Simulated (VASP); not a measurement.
# YNiC2: cell size against the level of theory, part 4 of 8

How close do the usual functionals, with and without dispersion, come to the cell of YNiC2? The start is a computed cell from the Materials Project.

VASP 6.6.1, plane waves and PAW; the level of theory is named at each step.

Still holding for the runs below: A U on the itinerant d states of such a compound is hard to justify; it moves the bands at the Fermi level.

So far. Step 4 (Magnetic order: antiferromagnetic, q = (1/2, 1/2, 1/2)): The energy lies -1.2 meV an atom from the first pattern, a difference of sampling, since both runs hold the same state. The moments fall under 0.1 μB, and the mesh shows no gap.

### Step 5. Magnetic order: antiferromagnetic, q = (1/2, 1/2, 0)

Level of this step: LDA, DFT+U (Ni d 4 eV), spin-polarised from an antiferromagnetic start; plane waves and PAW (Y_sv, Ni, C) (VASP).

Next, a pattern with opposite moments, which needs a doubled cell; q is given in the reciprocal vectors of the primitive cell.

Input file INCAR:

```
SYSTEM = YNiC2
PREC = Accurate
ENCUT = 520
EDIFF = 1E-06
NELM = 100
ISMEAR = -1
SIGMA = 0.05
LREAL = .FALSE.
ALGO = Normal
GGA = CA
NBANDS = 41
ISPIN = 2
MAGMOM = 0 0 1 -1 0 0 0 0
LDAU = .TRUE.
LDAUTYPE = 2
LDAUL = -1 2 -1
LDAUU = 0 4 0
LDAUJ = 0 0 0
LDAUPRINT = 1
LASPH = .TRUE.
LMAXMIX = 4
LORBIT = 11
LWAVE = .FALSE.
LCHARG = .FALSE.
KPAR = 8
ISIF = 2
```

Input file POSCAR:

```
YNiC2
1.0
    7.2210355200      0.0000000000      0.0000000000
    3.6105177600      2.2427958100      2.9912346600
    0.0000000000     -2.2427958100      2.9912346600
Y Ni C
2 2 4
Direct
    0.9984317650      0.0031364700      0.0031364700
    0.4984317650      0.0031364700      0.0031364700
    0.9432839550      0.6134320900      0.6134320900
    0.4432839550      0.6134320900      0.6134320900
    0.0220798100      0.4558403800      0.1505910600
    0.5220798100      0.4558403800      0.1505910600
    0.1747044700      0.1505910600      0.4558403800
    0.6747044700      0.1505910600      0.4558403800
```

Input file KPOINTS:

```
Automatic mesh
0
Gamma
6 6 6
0 0 0
```

Potentials, in the order of the species: Y_sv, Ni and C (PBE family, release 64).

Run with:

```sh
mpirun -np 8 vasp_std
```

Output:

```text
[... set-up lines as in an earlier step ...]
 entering main loop
       N       E                     dE             d eps       ncg     rms          rms(c)
DAV:   1     0.463709439575E+03    0.46371E+03   -0.26975E+04 11152   0.159E+03
DAV:   2    -0.168247511782E+02   -0.48053E+03   -0.45488E+03 11470   0.400E+02
DAV:   3    -0.723435071856E+02   -0.55519E+02   -0.53482E+02 14459   0.134E+02
DAV:   4    -0.760320784001E+02   -0.36886E+01   -0.36484E+01 15892   0.300E+01
DAV:   5    -0.762324537604E+02   -0.20038E+00   -0.20010E+00 16991   0.638E+00    0.502E+01
DAV:   6    -0.787404639224E+02   -0.25080E+01   -0.11197E+02 14290   0.137E+02    0.433E+01
DAV:   7    -0.658921773953E+02    0.12848E+02   -0.51330E+01 15058   0.111E+02    0.278E+01
DAV:   8    -0.667621054660E+02   -0.86993E+00   -0.10819E+01 17888   0.159E+01    0.218E+01
DAV:   9    -0.666419267633E+02    0.12018E+00   -0.53322E+00 14794   0.321E+01    0.846E+00
DAV:  10    -0.663274339084E+02    0.31449E+00   -0.12711E+00 13663   0.185E+01    0.270E+00
DAV:  11    -0.663351848118E+02   -0.77509E-02   -0.95994E-02 16750   0.200E+00    0.162E+00
DAV:  12    -0.663369436354E+02   -0.17588E-02   -0.10508E-02 15958   0.116E+00    0.712E-01
DAV:  13    -0.663356266170E+02    0.13170E-02   -0.31464E-03 16863   0.800E-01    0.300E-01
DAV:  14    -0.663356662150E+02   -0.39598E-04   -0.38737E-04 16289   0.135E-01    0.190E-01
DAV:  15    -0.663356297113E+02    0.36504E-04   -0.49295E-05 17365   0.854E-02    0.927E-02
DAV:  16    -0.663356123790E+02    0.17332E-04   -0.80380E-05 14481   0.122E-01    0.111E-02
DAV:  17    -0.663356144956E+02   -0.21166E-05   -0.19216E-05 12488   0.223E-02    0.104E-02
DAV:  18    -0.663356143713E+02    0.12427E-06   -0.52375E-07  8262   0.648E-03
   1 F= -.66335614E+02 E0= -.66325815E+02  d E =-.195984E-01  mag=     0.0000
```

Run time: 1.9 min. Hardware: 8 MPI ranks of AMD EPYC 7R43, shared host; peak memory 4 GiB; 15 min of CPU time.

OUTCAR, selected parts (step 5):

```text
   k-points           NKPTS =     68   k-points in BZ     NKDIM =     68   number of bands    NBANDS=     41

   ENCUT  =  520.0 eV  38.22 Ry    6.18 a.u.  13.43  9.66  6.95*2*pi/ulx,y,z

   NELECT =      58.0000    total number of electrons

atom =   3  type =  2  l = 2

 onsite density matrix

spin component  1

  0.8787  0.0000  0.0000 -0.0001 -0.0000
  0.0000  0.7633  0.0005  0.0000 -0.0000
  0.0000  0.0005  0.8916  0.0000  0.0170
 -0.0001  0.0000  0.0000  0.9289  0.0000
 -0.0000 -0.0000  0.0170  0.0000  0.8866

spin component  2

  0.8788  0.0000  0.0000 -0.0001 -0.0000
  0.0000  0.7633  0.0005  0.0000 -0.0000
  0.0000  0.0005  0.8916  0.0000  0.0170
 -0.0001  0.0000  0.0000  0.9289  0.0000
 -0.0000 -0.0000  0.0170  0.0000  0.8866

 occupancies and eigenvectors

  o =  0.7633  v = -0.0000 -1.0000  0.0038 -0.0000 -0.0008  0.0000  0.0000  0.0000  0.0000  0.0000      0.0000  0.0000  0.0000  0.0000  0.0000  0.0000  0.0000  0.0000  0.0000  0.0000
  o =  0.7633  v =  0.0000  0.0000  0.0000  0.0000  0.0000 -0.0000  1.0000 -0.0039 -0.0000  0.0008      0.0000  0.0000  0.0000  0.0000  0.0000  0.0000  0.0000  0.0000  0.0000  0.0000
  o =  0.8720  v =  0.0000 -0.0031 -0.6537 -0.0000  0.7567  0.0000  0.0000  0.0000  0.0000  0.0000      0.0000  0.0000  0.0000  0.0000  0.0000  0.0000  0.0000  0.0000  0.0000  0.0000
  o =  0.8720  v =  0.0000  0.0000  0.0000  0.0000  0.0000  0.0000 -0.0031 -0.6537  0.0000  0.7568      0.0000  0.0000  0.0000  0.0000  0.0000  0.0000  0.0000  0.0000  0.0000  0.0000
  o =  0.8787  v =  1.0000 -0.0000  0.0000  0.0027 -0.0000  0.0000  0.0000  0.0000  0.0000  0.0000      0.0000  0.0000  0.0000  0.0000  0.0000  0.0000  0.0000  0.0000  0.0000  0.0000
  o =  0.8788  v =  0.0000  0.0000  0.0000  0.0000  0.0000  1.0000  0.0000  0.0000  0.0026 -0.0000      0.0000  0.0000  0.0000  0.0000  0.0000  0.0000  0.0000  0.0000  0.0000  0.0000
  o =  0.9063  v =  0.0000 -0.0024 -0.7567 -0.0000 -0.6537  0.0000  0.0000  0.0000  0.0000  0.0000      0.0000  0.0000  0.0000  0.0000  0.0000  0.0000  0.0000  0.0000  0.0000  0.0000
  o =  0.9063  v =  0.0000  0.0000  0.0000  0.0000  0.0000 -0.0000  0.0024  0.7568 -0.0000  0.6537      0.0000  0.0000  0.0000  0.0000  0.0000  0.0000  0.0000  0.0000  0.0000  0.0000
  o =  0.9289  v = -0.0027 -0.0000 -0.0000  1.0000  0.0000  0.0000  0.0000  0.0000  0.0000  0.0000      0.0000  0.0000  0.0000  0.0000  0.0000  0.0000  0.0000  0.0000  0.0000  0.0000
  o =  0.9289  v =  0.0000  0.0000  0.0000  0.0000  0.0000 -0.0026  0.0000  0.0000  1.0000  0.0000      0.0000  0.0000  0.0000  0.0000  0.0000  0.0000  0.0000  0.0000  0.0000  0.0000

atom =   4  type =  2  l = 2

 onsite density matrix

spin component  1

spin component  2

 occupancies and eigenvectors

  o =  0.7633  v =  0.0000  0.0000  0.0000  0.0000  0.0000 -0.0000 -1.0000  0.0038 -0.0000 -0.0008      0.0000  0.0000  0.0000  0.0000  0.0000  0.0000  0.0000  0.0000  0.0000  0.0000
  o =  0.7633  v = -0.0000 -1.0000  0.0039 -0.0000 -0.0008  0.0000  0.0000  0.0000  0.0000  0.0000      0.0000  0.0000  0.0000  0.0000  0.0000  0.0000  0.0000  0.0000  0.0000  0.0000
  o =  0.8720  v =  0.0000  0.0000  0.0000  0.0000  0.0000  0.0000 -0.0031 -0.6537 -0.0000  0.7567      0.0000  0.0000  0.0000  0.0000  0.0000  0.0000  0.0000  0.0000  0.0000  0.0000
  o =  0.8720  v =  0.0000 -0.0031 -0.6537  0.0000  0.7568  0.0000  0.0000  0.0000  0.0000  0.0000      0.0000  0.0000  0.0000  0.0000  0.0000  0.0000  0.0000  0.0000  0.0000  0.0000
  o =  0.8787  v =  0.0000  0.0000  0.0000  0.0000  0.0000  1.0000 -0.0000  0.0000  0.0027 -0.0000      0.0000  0.0000  0.0000  0.0000  0.0000  0.0000  0.0000  0.0000  0.0000  0.0000
  o =  0.8788  v =  1.0000 -0.0000  0.0000  0.0026 -0.0000  0.0000  0.0000  0.0000  0.0000  0.0000      0.0000  0.0000  0.0000  0.0000  0.0000  0.0000  0.0000  0.0000  0.0000  0.0000
  o =  0.9063  v =  0.0000  0.0000  0.0000  0.0000  0.0000  0.0000 -0.0024 -0.7567 -0.0000 -0.6537      0.0000  0.0000  0.0000  0.0000  0.0000  0.0000  0.0000  0.0000  0.0000  0.0000
  o =  0.9063  v =  0.0000 -0.0024 -0.7568 -0.0000 -0.6537  0.0000  0.0000  0.0000  0.0000  0.0000      0.0000  0.0000  0.0000  0.0000  0.0000  0.0000  0.0000  0.0000  0.0000  0.0000
  o =  0.9289  v =  0.0000  0.0000  0.0000  0.0000  0.0000 -0.0027 -0.0000 -0.0000  1.0000  0.0000      0.0000  0.0000  0.0000  0.0000  0.0000  0.0000  0.0000  0.0000  0.0000  0.0000
  o =  0.9289  v = -0.0026 -0.0000 -0.0000  1.0000  0.0000  0.0000  0.0000  0.0000  0.0000  0.0000      0.0000  0.0000  0.0000  0.0000  0.0000  0.0000  0.0000  0.0000  0.0000  0.0000

 E-fermi :   6.4296

 spin component 1
 k-point     1 :       0.0000    0.0000    0.0000
  band No.  band energies     occupation
    ...
     25       4.1561      1.00000
     26       4.5228      1.00000
     27       4.8884      1.00000
     28       5.0021      1.00000
     29       5.2850      1.00000
     30       6.7788      0.00093
     31       6.9927      0.00001
     32       8.3993      0.00000
     33       8.9980      0.00000
     34       9.2473      0.00000
    ...

 k-point     2 :       0.1667   -0.0000   -0.0000
  band No.  band energies     occupation
    ...
     25       4.1078      1.00000
     26       4.2700      1.00000
     27       4.9460      1.00000
     28       4.9756      1.00000
     29       5.4113      1.00000
     30       6.8153      0.00045
     31       7.1639      0.00000
     32       8.1789      0.00000
     33       8.6686      0.00000
     34       9.2738      0.00000
    ...

  Total       -5.2929861     -6.4436240     -7.1563569      0.0000000      0.0018160      0.0000000
  in kB      -87.5269183   -106.5543240   -118.3403573      0.0000000      0.0300303      0.0000000
  external PRESSURE =    -104.1405332 kB  Pullay stress =       0.0000000 kB

 POSITION                                       TOTAL-FORCE (eV/Angst)
 -----------------------------------------------------------------------------------
      7.22104      0.00000      0.01876        -0.000000      0.001741      0.003454
      3.61052      0.00000      0.01876        -0.000000      0.001741      0.003454
      9.02629      0.00000      3.66984        -0.000000      0.004962     -0.123777
      5.41578      0.00000      3.66984        -0.000000      0.004962     -0.123777
      1.80526      0.68461      1.81398         0.000000     -0.126444      0.059120
      5.41578      0.68461      1.81398         0.000000     -0.126444      0.059120
      1.80526     -0.68461      1.81398         0.000000      0.119741      0.061203
      5.41578     -0.68461      1.81398         0.000000      0.119741      0.061203
 -----------------------------------------------------------------------------------
    total drift:                                0.000045      0.000816      0.000741

  FREE ENERGIE OF THE ION-ELECTRON SYSTEM (eV)
  ---------------------------------------------------
  free  energy   TOTEN  =       -66.3356143713 eV

  energy  without entropy=      -66.3160159446  energy(sigma->0) =      -66.32581516

 magnetization (x)
# of ion       s       p       d       f       tot
--------------------------------------------------
    1        0.000   0.000   0.000   0.000   0.000
    2        0.000   0.000   0.000   0.000   0.000
    3        0.000   0.000   0.000   0.000   0.000
    4       -0.000  -0.000  -0.000   0.000  -0.000
    5       -0.000  -0.000   0.000   0.000  -0.000
    6        0.000   0.000   0.000   0.000   0.000
    7        0.000   0.000   0.000   0.000   0.000
    8       -0.000  -0.000   0.000   0.000  -0.000
--------------------------------------------------
tot          0.000   0.000   0.000   0.000   0.000

[... 1 part as in an earlier step ...]

[... 14 further parts left out ...]
```

This step gave:

```yaml
irreducible_k_points: 68
symmetry_operations: 2
free_energy_toten: -66.3356 eV
energy_at_zero_smearing: -66.3258 eV
pressure: -10.41 GPa
```

Force by atom:

```tsv
atom	x (eV/Å)	y (eV/Å)	z (eV/Å)	size
Y1	0.000	0.002	0.003	0.004
Y2	0.000	0.002	0.003	0.004
Ni3	0.000	0.005	-0.124	0.124
Ni4	0.000	0.005	-0.124	0.124
C5	0.000	-0.126	0.059	0.140
C6	0.000	-0.126	0.059	0.140
C7	0.000	0.120	0.061	0.134
C8	0.000	0.120	0.061	0.134
```

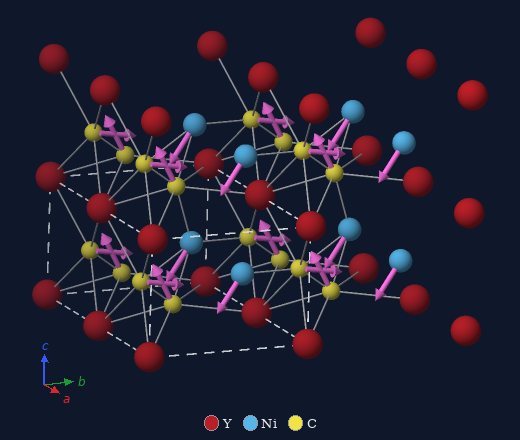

Force as arrows, the longest 0.140 eV/Å. Bonds to atoms that aren't drawn are left out. 1×2×2 cells are drawn. Some periodic images of atoms are drawn too.

The energy lies -0.3 meV an atom from the first pattern, a difference of sampling, since both runs hold the same state. The moments fall under 0.1 μB, and the mesh shows no gap.

### Step 6. The orders side by side

This step: collinear orders at LDA, DFT+U (Ni d 4 eV); plane waves and PAW (VASP 6.6.1).

Derived from the runs above.

Patterns, by row:

```tsv
start	atoms	energy less that of the first (meV/atom)	largest site moment (μB)	end state
ferromagnetic	4	0	0	non-magnetic
antiferromagnetic, q = (0, 0, 1/2)	8	0	0	non-magnetic
antiferromagnetic, q = (1/2, 1/2, 1/2)	8	-1.2	0	non-magnetic
antiferromagnetic, q = (1/2, 1/2, 0)	8	-0.3	0	non-magnetic
```

All patterns lost their moments. Runs that ended non-magnetic differ by up to 1.2 meV an atom among themselves, which is the error from the unlike meshes of the cells. The session goes on with moments started at or near zero.

[end of part 4 of 8]

[Lines on the potential files, build, host, timing and source positions are cut from VASP's logs without a mark.]

[Logs are printed without paths, hosts, clocks, repeated set-up lines and the standing remarks that a program may print on its own settings, such as how far it seeks lower states.]

[Hosts, paths, dates, database ids (printed as entryN), source tags and the programs' standing remarks are cut or masked in the printed files.]

[A measured line is paired with the nearest computed mode of its activity, which favours agreement.]

[In band tables of VASP the shares of atoms and orbitals are scaled to a sum of 1 inside the atoms' spheres.]
